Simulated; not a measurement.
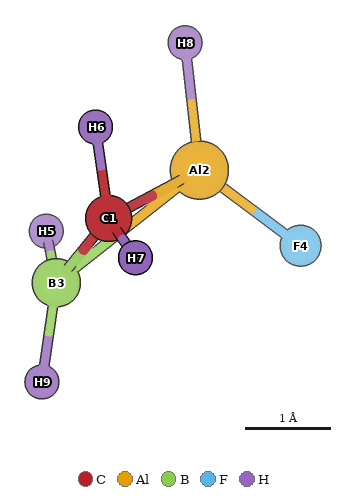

**Figure 1.** The input geometry (ball-and-stick view, seen at a tilt; atoms are numbered from 1 in the order of the input). Sticks mark near contacts. Bond lengths as drawn: Al–B 2.22 Å, Al–C 2.04 Å, Al–F 1.65 Å, Al–H 1.57 Å, B–C 1.47 Å, B–H 1.19 to 1.25 Å and C–H 1.08 to 1.10 Å.

# Run report: CH₅AlBF, single-point calculation

The run: single-point calculation of CH₅AlBF. Method and program: RKS B3LYP-D4/def2-TZVPP.

The geometry comes from this level: PBE0-D4/def2-TZVP.

## The input
```yaml
crystal:
  periodic: [false, false, false]
  atoms:
    - {symbol: C, position_ang: [-0.147789, 0.529930, -0.187549]}
    - {symbol: Al, position_ang: [0.756152, -1.268875, 0.143569]}
    - {symbol: B, position_ang: [-0.089937, 0.442935, 1.282090]}
    - {symbol: F, position_ang: [2.343829, -1.458610, 0.546136]}
    - {symbol: H, position_ang: [-0.310011, -0.686829, 1.766592]}
    - {symbol: H, position_ang: [-0.847844, -0.082972, -0.773269]}
    - {symbol: H, position_ang: [0.193276, 1.401532, -0.734187]}
    - {symbol: H, position_ang: [-0.084125, -2.513438, -0.312882]}
    - {symbol: H, position_ang: [0.374922, 1.233072, 2.040467]}
basis:
  gaussian: {orbitals: def2-TZVPP}
hamiltonian: {xc: {name: B3LYP}, dispersion: d4}
```

Run on 2 threads of Arm Neoverse V1, 23 GiB of memory available, shared host.

Launched with:
```bash
dft run in.yaml --threads 2 --pin off --events-out ev --progress --plain --max-ram 4352MiB
```

## Output
```
Functional definition: B3LYP
  name "B3LYP"
  cite "Stephens, Devlin, Chabalowski & Frisch, J. Phys. Chem. 98, 11623 (1994) doi:10.1021/j100096a001"
  cite "Becke, Phys. Rev. A 38, 3098 (1988) doi:10.1103/PhysRevA.38.3098"
  cite "Lee, Yang & Parr, Phys. Rev. B 37, 785 (1988) doi:10.1103/PhysRevB.37.785"
  cite "Vosko, Wilk & Nusair, Can. J. Phys. 58, 1200 (1980) doi:10.1139/p80-159"
  parameter a0 = 0.2
  parameter ax = 0.72
  parameter ac = 0.81
  exchange = (1 - a0 - ax)*slater_x + ax*b88_x + a0*exact_x
  correlation = (1 - ac)*vwn_rpa_c + ac*lyp_c
1093 factors; their error is unknown
mean field evaluation 1: about -11104.0278 eV, gradient 6.7e1 eV
mean field evaluation 2: about -11092.9978 eV, gradient 9.8e1 eV
mean field evaluation 4: about -11113.2593 eV, gradient 6.8e0 eV
mean field evaluation 8: about -11113.3579 eV, gradient 3.5e-1 eV
mean field -11113.35806642 eV, -408.4083760362 hartree, gradient 6.4e-5 eV, S^2 0.000000; 0 other end points of the search recorded, 0 dependent functions left out
reference -11113.35833551 eV, -408.4083859251 hartree; 19, 19 occupied and 186, 186 virtual orbitals, 1093 factors
Total energy: -11113.59599581 eV, -408.4171197801 hartree
```

## Key numbers

```csv
quantity,value
outcome,converged
total energy,−11113.5960 eV
mean-field energy,−11113.3583 eV
dispersion energy,−0.2377 eV
SCF solution under orbital rotations,stable
wall time,3 s (CPU time 5.7 s)
peak memory,0.32 GiB
```
